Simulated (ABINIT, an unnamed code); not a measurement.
# Quasiparticle gap of LiH2N (P-42_1m) in ABINIT, part 2 of 3

Aim: the G0W0 gap of LiH2N (P-42_1m) on LDA, step by step.

ABINIT 10.8.3; LDA and many-body steps on it, plane waves. Known limits of the many-body steps: not at the basis limit; coarse k mesh.

So far. Step 2 (Ground state): The gap is direct, at Γ.

## Step 3: Bands along the symmetry lines

Level of this step: DFT, LDA, plane waves, norm-conserving pseudopotentials (ABINIT).

Levels along a band path, at the cheap level, show where the edges lie and whether the meshes to come will hold them.

Input file run.abi:

```
acell 3*1.0 Angstrom
rprim 
  3.549629640000 0.000000000000 0.000000000000
  0.000000000000 3.549629640000 0.000000000000
  0.000000000000 0.000000000000 4.747717750000
ntypat 3
znucl 3 1 7
natom 8
typat 1 1 2 2 2 2 3 3
xred 
  0.500000000000 0.500000000000 0.000000000000
  0.000000000000 0.000000000000 0.000000000000
  0.155680380000 0.655680380000 0.640877360000
  0.344319620000 0.155680380000 0.359122640000
  0.844319620000 0.344319620000 0.640877360000
  0.655680380000 0.844319620000 0.359122640000
  0.000000000000 0.500000000000 0.780522380000
  0.500000000000 0.000000000000 0.219477620000
pp_dirpath "pseudos"
pseudos "Li.upf, H.upf, N.upf"
ecut 36
iscf -2
irdden 1
kptopt 0
nkpt 39
kpt 
  0.00000000 0.00000000 0.00000000
  0.00000000 0.12500000 0.00000000
  0.00000000 0.25000000 0.00000000
  0.00000000 0.37500000 0.00000000
  0.00000000 0.50000000 0.00000000
  0.12500000 0.50000000 0.00000000
  0.25000000 0.50000000 0.00000000
  0.37500000 0.50000000 0.00000000
  0.50000000 0.50000000 0.00000000
  0.37500000 0.37500000 0.00000000
  0.25000000 0.25000000 0.00000000
  0.12500000 0.12500000 0.00000000
  0.00000000 0.00000000 0.00000000
  0.00000000 0.00000000 0.12500000
  0.00000000 0.00000000 0.25000000
  0.00000000 0.00000000 0.37500000
  0.00000000 0.00000000 0.50000000
  0.00000000 0.12500000 0.50000000
  0.00000000 0.25000000 0.50000000
  0.00000000 0.37500000 0.50000000
  0.00000000 0.50000000 0.50000000
  0.12500000 0.50000000 0.50000000
  0.25000000 0.50000000 0.50000000
  0.37500000 0.50000000 0.50000000
  0.50000000 0.50000000 0.50000000
  0.37500000 0.37500000 0.50000000
  0.25000000 0.25000000 0.50000000
  0.12500000 0.12500000 0.50000000
  0.00000000 0.00000000 0.50000000
  0.00000000 0.50000000 0.00000000
  0.00000000 0.50000000 0.12500000
  0.00000000 0.50000000 0.25000000
  0.00000000 0.50000000 0.37500000
  0.00000000 0.50000000 0.50000000
  0.50000000 0.50000000 0.00000000
  0.50000000 0.50000000 0.12500000
  0.50000000 0.50000000 0.25000000
  0.50000000 0.50000000 0.37500000
  0.50000000 0.50000000 0.50000000
istwfk *1
nband 17
nbdbuf 2
tolwfr 1e-08
nstep 40
prtwf 0
prtvol 0
indata_prefix "in"
outdata_prefix "out"
tmpdata_prefix "tmp"
```

Command:

```
$ OMP_NUM_THREADS=1 mpirun -n 4 abinit run.abi > log
```

Numbers of over 12 decimals in the logs are rounded to 6 here.

What it wrote:

```text
.Version 10.8.3 of ABINIT. v10.8.2 released Aug 2026.

 Symmetries : space group P-4 2_1 m (#113); Bravais tP (primitive tetrag.)
[... echo of the input left out ...]
== DATASET  1 ==================================================================
-   mpi_nproc: 4, omp_nthreads: 1 (-1 if OMP is not activated)

--- !DatasetInfo
iteration_state: {dtset: 1, }
dimensions: {natom: 8, nkpt: 39, mband: 17, nsppol: 1, nspinor: 1, nspden: 1, mpw: 4204, }
cutoff_energies: {ecut:  36.0, pawecutdg:  -1.0, }
electrons: {nelect:   2.00000000E+01, charge:   0.00000000E+00, occopt:   1.00000000E+00, tsmear:   1.00000000E-02, }

 Real(R)+Recip(G) space primitive vectors, cartesian coordinates (Bohr,Bohr^-1):
 R(1)=  6.7078279  0.0000000  0.0000000  G(1)=  0.1490796  0.0000000  0.0000000
 R(2)=  0.0000000  6.7078279  0.0000000  G(2)=  0.0000000  0.1490796  0.0000000
 R(3)=  0.0000000  0.0000000  8.9718863  G(3)=  0.0000000  0.0000000  0.1114593
 Unit cell volume ucvol=  4.0368962E+02 bohr^3
 Angles (23,13,12)=  9.00000000E+01  9.00000000E+01  9.00000000E+01 degrees

 getcut: wavevector=  0.0000  0.0000  0.0000  ngfft=  40  40  50
         ecut(hartree)=     36.000   => boxcut(ratio)=   2.06334

--- Pseudopotential description ------------------------------------------------
- Li Generated using ONCVPSP code by D. R. Hamann
-  3.00000   3.00000  180309                  znucl, zion, pspdat
12 -1012 1 -1 1944                            pspcod,pspxc,lmax,lloc,mmax
     nproj     2     2
  pspatm : epsatm=    2.61415252
         --- l  ekb(1:nproj) -->
             0   -4.854561   -1.448487
             1   -2.179236   -0.444438
 pspatm: atomic psp has been read  and splines computed

- H Generated using ONCVPSP code by D. R. Hamann
-  1.00000   1.00000  180309                  znucl, zion, pspdat
12 -1012 1 -1 1180                            pspcod,pspxc,lmax,lloc,mmax
     nproj     2     1
  pspatm : epsatm=    0.35439867
         --- l  ekb(1:nproj) -->
             0   -1.665338   -0.519510
             1   -0.275071
 pspatm: atomic psp has been read  and splines computed

- N Generated using ONCVPSP code by D. R. Hamann
-  7.00000   5.00000  180309                  znucl, zion, pspdat
12 -1012 1 -1 1058                            pspcod,pspxc,lmax,lloc,mmax
     nproj     2     2
  pspatm : epsatm=    5.30777321
         --- l  ekb(1:nproj) -->
[...]
pspatm: atomic psp has been read  and splines computed

--------------------------------------------------------------------------------

================================================================================
 prteigrs : about to open file out_EIG
 Non-SCF case, kpt    1 (  0.00000  0.00000  0.00000), residuals and eigenvalues=
  5.04E-09  2.15E-09  6.63E-09  9.03E-09  3.79E-09  7.90E-09  1.76E-09  5.52E-09
  3.72E-09  5.86E-09  9.43E-09  5.14E-09  9.97E-09  4.56E-09  1.75E-09  8.42E-08
  7.49E-06
[...]
-1.5582E+00 -1.5582E+00 -5.3292E-01 -5.3292E-01 -2.2735E-01 -2.2735E-01
 -1.2194E-01 -1.2194E-01 -4.7863E-02 -4.7863E-02  2.3823E-01  2.3823E-01
  2.9172E-01  2.9172E-01  3.8222E-01  3.8222E-01  4.4989E-01

--- !ResultsGS
iteration_state: {dtset: 1, }
comment   : Summary of ground state results
lattice_vectors:
- [  6.7078279,   0.0000000,   0.0000000, ]
- [  0.0000000,   6.7078279,   0.0000000, ]
- [  0.0000000,   0.0000000,   8.9718863, ]
lattice_lengths: [   6.70783,    6.70783,    8.97189, ]
lattice_angles: [ 90.000,  90.000,  90.000, ] # degrees, (23, 13, 12)
lattice_volume:   4.0368962E+02
convergence: {deltae:  0.000E+00, res2:  0.000E+00, residm:  9.967E-09, diffor:  0.000E+00, }
etotal    :  -3.74147836E+01
entropy   :   0.00000000E+00
fermie    :  -7.34908751E-03
cartesian_stress_tensor: null
pressure_GPa: null
xred      :
- [  5.0000E-01,   5.0000E-01,   0.0000E+00, Li]
- [  0.0000E+00,   0.0000E+00,   0.0000E+00, Li]
- [  1.5568E-01,   6.5568E-01,   6.4088E-01,  H]
- [  3.4432E-01,   1.5568E-01,   3.5912E-01,  H]
- [  8.4432E-01,   3.4432E-01,   6.4088E-01,  H]
- [  6.5568E-01,   8.4432E-01,   3.5912E-01,  H]
- [  0.0000E+00,   5.0000E-01,   7.8052E-01,  N]
- [  5.0000E-01,   0.0000E+00,   2.1948E-01,  N]
cartesian_forces: null
force_length_stats: {min: null, max: null, mean: null, }

 Integrated electronic density in atomic spheres:
 ------------------------------------------------
 Atom  Sphere_radius  Integrated_density
[...]
================================================================================

 ----iterations are completed or convergence reached----

 Mean square residual over all n,k,spin=   46.805E-10; max=  99.671E-10
 reduced coordinates (array xred) for    8 atoms
[...]
0.000000000000      0.500000000000      0.780522380000
       0.500000000000      0.000000000000      0.219477620000

 cartesian coordinates (angstrom) at end:
    1      1.774815     1.774815     0.000000
    2      0.000000     0.000000     0.000000
    3      0.552608     2.327423     3.042705
[...]
7      0.000000     1.774815     3.705700
    8      1.774815     0.000000     1.042018
 length scales=  1.889726125908  1.889726125908  1.889726125908 bohr
              =  1.000000000000  1.000000000000  1.000000000000 angstroms
 prteigrs : about to open file out_EIG
 Eigenvalues (hartree) for nkpt=  39  k points:
 kpt#   1, nband= 17, wtk=  1.00000, kpt=  0.0000  0.0000  0.0000 (reduced coord)
[...]
kpt#   2, nband= 17, wtk=  1.00000, kpt=  0.0000  0.1250  0.0000 (reduced coord)
[...]
kpt#   3, nband= 17, wtk=  1.00000, kpt=  0.0000  0.2500  0.0000 (reduced coord)
[...]
kpt#  38, nband= 17, wtk=  1.00000, kpt=  0.5000  0.5000  0.3750 (reduced coord)
[...]
0.45098
 kpt#  39, nband= 17, wtk=  1.00000, kpt=  0.5000  0.5000  0.5000 (reduced coord)
  -1.55816   -1.55816   -0.53292   -0.53292   -0.22735   -0.22735   -0.12194   -0.12194
  -0.04786   -0.04786    0.23823    0.23823    0.29172    0.29172    0.38222    0.38222
   0.44989

== END DATASET(S) ==============================================================
================================================================================

 -outvars: echo values of variables after computation  --------
            nband          17
             nkpt          39
          spgroup         113
 [... the other variables as echoed above ...]

 Calculation completed.
```

Numbers from this step:

```
gap                        : 3.308 eV
k of the valence top       : 0, 0, 0
k of the conduction bottom : 0, 0, 0
least direct gap           : 3.308 eV
```

The gap is 3.308 eV, as in the run before at this level.

Electronic bands along the path, in eV, zero at the top of the highest filled band:

```
    point  band 7  band 8  band 9  band 10  band 11  band 12  band 13  band 14
        Γ   -3.61   -1.45    0.00     0.00     3.31     5.12     9.35     9.35
        X   -2.75   -2.75   -0.68    -0.68     6.48     6.48     8.52     8.52
        M   -2.82   -2.82   -0.96    -0.96     4.94     4.94     7.72     7.72
        Γ   -3.61   -1.45    0.00     0.00     3.31     5.12     9.35     9.35
        Z   -2.97   -2.66   -0.16    -0.16     4.28     6.88     8.77     9.78
        R   -2.80   -2.80   -0.27    -0.27     6.24     6.24     9.18     9.18
        A   -3.12   -3.12   -1.10    -1.10     6.68     6.68     8.14     8.14
        Z   -2.97   -2.66   -0.16    -0.16     4.28     6.88     8.77     9.78
jump to X   -2.75   -2.75   -0.68    -0.68     6.48     6.48     8.52     8.52
        R   -2.80   -2.80   -0.27    -0.27     6.24     6.24     9.18     9.18
jump to M   -2.82   -2.82   -0.96    -0.96     4.94     4.94     7.72     7.72
        A   -3.12   -3.12   -1.10    -1.10     6.68     6.68     8.14     8.14
```

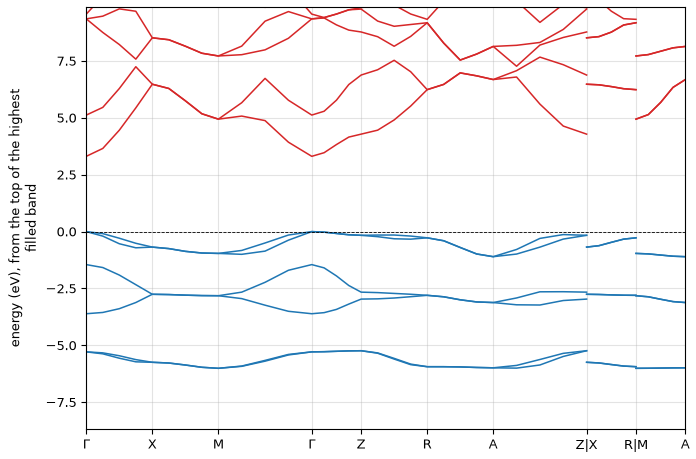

Electronic bands along the path; lines of filled and empty bands in two colours.

## Step 4: Empty states on the mesh, 4×4×2 mesh, 115 bands

The sums over transitions need many empty states on a uniform mesh; this step solves for them.

Input file run.abi:

```
acell 3*1.0 Angstrom
rprim 
  3.549629640000 0.000000000000 0.000000000000
  0.000000000000 3.549629640000 0.000000000000
  0.000000000000 0.000000000000 4.747717750000
ntypat 3
znucl 3 1 7
natom 8
typat 1 1 2 2 2 2 3 3
xred 
  0.500000000000 0.500000000000 0.000000000000
  0.000000000000 0.000000000000 0.000000000000
  0.155680380000 0.655680380000 0.640877360000
  0.344319620000 0.155680380000 0.359122640000
  0.844319620000 0.344319620000 0.640877360000
  0.655680380000 0.844319620000 0.359122640000
  0.000000000000 0.500000000000 0.780522380000
  0.500000000000 0.000000000000 0.219477620000
pp_dirpath "pseudos"
pseudos "Li.upf, H.upf, N.upf"
ecut 36
ngkpt 4 4 2
nshiftk 1
shiftk 0 0 0
kptopt 1
chksymbreak 0
irdden 1
istwfk *1
nband 115
prtvol 0
optdriver 6
gwr_task "HDIAGO"
paral_kgb 0
occopt 1
indata_prefix "in"
outdata_prefix "out"
tmpdata_prefix "tmp"
```

What it wrote:

```text
[banner, memory and clock lines left out]
.Version 10.8.3 of ABINIT. v10.8.2 released Aug 2026.

 Symmetries : space group P-4 2_1 m (#113); Bravais tP (primitive tetrag.)
[... echo of the input left out ...]
== DATASET  1 ==================================================================
-   mpi_nproc: 4, omp_nthreads: 1 (-1 if OMP is not activated)

--- !DatasetInfo
iteration_state: {dtset: 1, }
dimensions: {natom: 8, nkpt: 12, mband: 115, nsppol: 1, nspinor: 1, nspden: 1, mpw: 4184, }
cutoff_energies: {ecut:  36.0, pawecutdg:  -1.0, }
electrons: {nelect:   2.00000000E+01, charge:   0.00000000E+00, occopt:   1.00000000E+00, tsmear:   1.00000000E-02, }

.Using double precision arithmetic; gwpc =  8

- Reading GS density from: in_DEN

--- Pseudopotential description ------------------------------------------------
- Li Generated using ONCVPSP code by D. R. Hamann
-  3.00000   3.00000  180309                  znucl, zion, pspdat
12 -1012 1 -1 1944                            pspcod,pspxc,lmax,lloc,mmax
     nproj     2     2
  pspatm : epsatm=    2.61415252
         --- l  ekb(1:nproj) -->
             0   -4.854561   -1.448487
             1   -2.179236   -0.444438
 pspatm: atomic psp has been read  and splines computed

- H Generated using ONCVPSP code by D. R. Hamann
-  1.00000   1.00000  180309                  znucl, zion, pspdat
12 -1012 1 -1 1180                            pspcod,pspxc,lmax,lloc,mmax
     nproj     2     1
  pspatm : epsatm=    0.35439867
         --- l  ekb(1:nproj) -->
             0   -1.665338   -0.519510
             1   -0.275071
 pspatm: atomic psp has been read  and splines computed

- N Generated using ONCVPSP code by D. R. Hamann
-  7.00000   5.00000  180309                  znucl, zion, pspdat
12 -1012 1 -1 1058                            pspcod,pspxc,lmax,lloc,mmax
     nproj     2     2
  pspatm : epsatm=    5.30777321
         --- l  ekb(1:nproj) -->
             0    7.408032    0.617798
             1   -4.361519   -1.032581
 pspatm: atomic psp has been read  and splines computed

   3.45228922E+02                                ecore*ucvol(ha*bohr**3)

 Total charge density [el/Bohr^3]
)     Maximum=    2.7463E+00  at reduced coord.    0.5000    0.5000    0.0000
)     Minimum=    2.1738E-03  at reduced coord.    0.0000    0.5000    0.2800
   Integrated=    2.0000E+01

 === KS gaps after direct diagonalization ===
 Direct band gap semiconductor
 Fundamental gap:     3.308 (eV)
   VBM:    -0.200 (eV) at k: [ 0.0000E+00,  0.0000E+00,  0.0000E+00]
   CBM:     3.108 (eV) at k: [ 0.0000E+00,  0.0000E+00,  0.0000E+00]
 Direct gap:         3.308 (eV) at k: [ 0.0000E+00,  0.0000E+00,  0.0000E+00]

== END DATASET(S) ==============================================================

 -outvars: echo values of variables after computation  --------
           etotal      0.0000000000E+00
            nband         115
             nkpt          12
          spgroup         113
 [... the other variables as echoed above ...]

 Calculation completed.
```

This step gave:

| Item | Value |
| --- | --- |
| gap | 3.308 eV |
| k of the valence top | 0, 0, 0 |
| k of the conduction bottom | 0, 0, 0 |
| least direct gap | 3.308 eV |
| k points computed | 12 |
| lowest point of the top converged band, above the valence top | 72.5605 eV |

On this mesh the gap is 3.308 eV.

## Step 5: Screening, 4×4×2 mesh, 107 bands, screening to 176.9 eV

The RPA dielectric matrix is built and inverted for each q.

This step: RPA screening on LDA, plane waves, norm-conserving pseudopotentials.

Changes to run.abi since step 4:

```diff
@@ -26,10 +26,11 @@
 chksymbreak 0
-irdden 1
 istwfk *1
-nband 115
-prtvol 0
-optdriver 6
-gwr_task "HDIAGO"
-paral_kgb 0
 occopt 1
+irdwfk 1
+optdriver 3
+nband 107
+ecuteps 6.5
+inclvkb 2
+awtr 1
+symchi 1
 indata_prefix "in"
```

What it wrote:

```text
.Version 10.8.3 of ABINIT. v10.8.2 released Aug 2026.

 Symmetries : space group P-4 2_1 m (#113); Bravais tP (primitive tetrag.)
[... echo of the input left out ...]
== DATASET  1 ==================================================================
-   mpi_nproc: 4, omp_nthreads: 1 (-1 if OMP is not activated)

--- !DatasetInfo
iteration_state: {dtset: 1, }
dimensions: {natom: 8, nkpt: 12, mband: 107, nsppol: 1, nspinor: 1, nspden: 1, mpw: 4184, }
cutoff_energies: {ecut:  36.0, pawecutdg:  -1.0, }
electrons: {nelect:   2.00000000E+01, charge:   0.00000000E+00, occopt:   1.00000000E+00, tsmear:   1.00000000E-02, }

 SCREENING: Calculation of the susceptibility and dielectric matrices

 Based on a program developped by R.W. Godby, V. Olevano, G. Onida, and L. Reining.
 Incorporated in ABINIT by V. Olevano, G.-M. Rignanese, and M. Torrent.
.Using double precision arithmetic ; gwpc =  8

[... cell and pseudopotentials left out ...]
--------------------------------------------------------------------------------

 ==== K-mesh for the wavefunctions ====
 Number of points in the irreducible wedge :    12
[... list of points left out ...]
 Together with  8 symmetry operations and time-reversal symmetry
 yields    32 points in the full Brillouin Zone.

 ==== Q-mesh for the screening function ====
 Number of points in the irreducible wedge :    12
[... list of points left out ...]
 Together with  8 symmetry operations and time-reversal symmetry
 yields    32 points in the full Brillouin Zone.

 setmesh: FFT mesh size selected  =    30x   30x   40
          total number of points  =        36000

 vcoul_init : cutoff-mode = AUXILIARY_FUNCTION
 q-points for optical limit:   1
     1)      0.000010    0.000020    0.000030

- screening: taking advantage of time-reversal symmetry
- Maximum band index for partially occupied states nbvw = 10
- Remaining bands to be divided among processors   nbcw = 97
- Number of bands treated by each node ~24

 Number of electrons calculated from density =   20.0000; Expected =   20.0000
 average of density, n =  0.049543
 r_s =    1.6891
 omega_plasma =   21.4707 [eV]

 calculating chi0 at frequencies [eV] :
  1    0.000000E+00    0.000000E+00
  2    0.000000E+00    2.147073E+01

--------------------------------------------------------------------------------
  q-point number  1        q = ( 0.000000, 0.000000, 0.000000) [r.l.u.]
--------------------------------------------------------------------------------
[... chi0 elements left out ...]
 For q-point:  0.000010 0.000020 0.000030
  dielectric constant =   2.7836
  dielectric constant without local fields =   3.1219

  Average fulfillment of the sum rule on Im[epsilon] for q-point    1 :     72.73  [%]
[... wings left out ...]
  q-point number  2        q = ( 0.250000, 0.000000, 0.000000) [r.l.u.]
--------------------------------------------------------------------------------
[... chi0 elements left out ...]
  Average fulfillment of the sum rule on Im[epsilon] for q-point    2 :     82.00  [%]

 [... 10 further q-points ...]
```

This step gave:

| Quantity | Value |
| --- | --- |
| ε∞ with local fields, on this mesh, along the program's q direction | 2.784 |
| the same without local fields | 3.122 |
| plasma frequency | 21.47 eV |
| plane waves in the screening matrix | 311 |

Local fields lower ε∞ by 11 %. On a Γ-centred mesh this coarse the value itself is usually too large, while a short band sum pulls it down.

(Continued in part 3 of 3.)

[Paths, hosts, dates, memory and timing lines, banners, echoed tables and standing remarks are left out of the program output.]

[Logs are printed without paths, hosts, clocks, repeated set-up lines and the standing remarks that a program may print on its own settings, such as how far it seeks lower states.]

[Runs of the session that timed out or met a known fault of the program may be left out.]

[Hosts, paths, dates, database ids (printed as entryN), source tags and the programs' standing remarks are cut or masked in the printed files.]

[G0W0 gaps are taken among the corrected bands and points alone; a level outside them can change the order at an edge.]

[Where the unnamed code stands beside ABINIT at settings called matched, ABINIT's density can come from a denser mesh and the files from another edition; pairs whose starting gaps differed by over 0.03 eV were left out, so agreement reads better than it is.]
